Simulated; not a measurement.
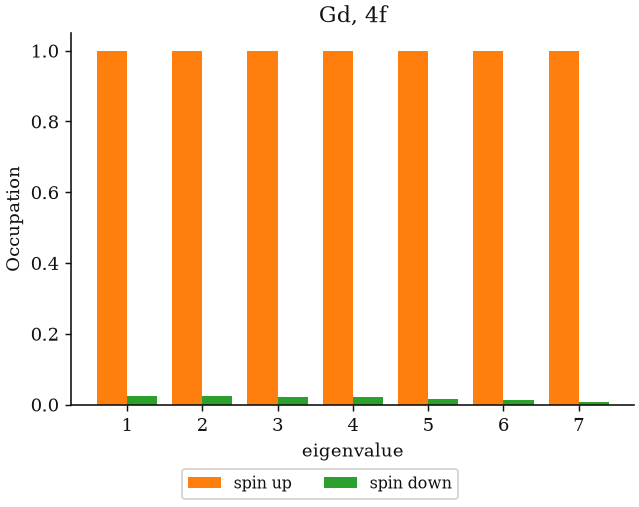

Eigenvalues of the local occupation matrix of the f shell (Löwdin-orthogonalised atomic projectors).

Structure: GdAlNi, space group Amm2, 9 atoms in the cell.

Method: DFT PBEsol, scalar-relativistic, plane waves, PAW, spin-polarised, 6×4×4 k mesh, 420 eV cutoff, Gaussian smearing of 0.1 eV.

How many states of the shell are filled, counting eigenvalues over 0.6?

Answer. Counting eigenvalues over 0.6 as filled, Gd has 7 filled f states (f⁷), 7 up and 0 down; the eigenvalues sum to 7.1.

The run may have settled in a state above the lowest, so this need not be the ground state. The k mesh is coarse for this system. Spin-orbit coupling is left out, which matters for Gd. Open shells can settle in several states, and this one need not be the lowest.

The PBEsol single point behind this (9 atoms in its input) took 34 s of wall time on 8 threads of Arm Neoverse V1, with a peak memory of 1.2 GiB. The host was shared, and the program was a development build.
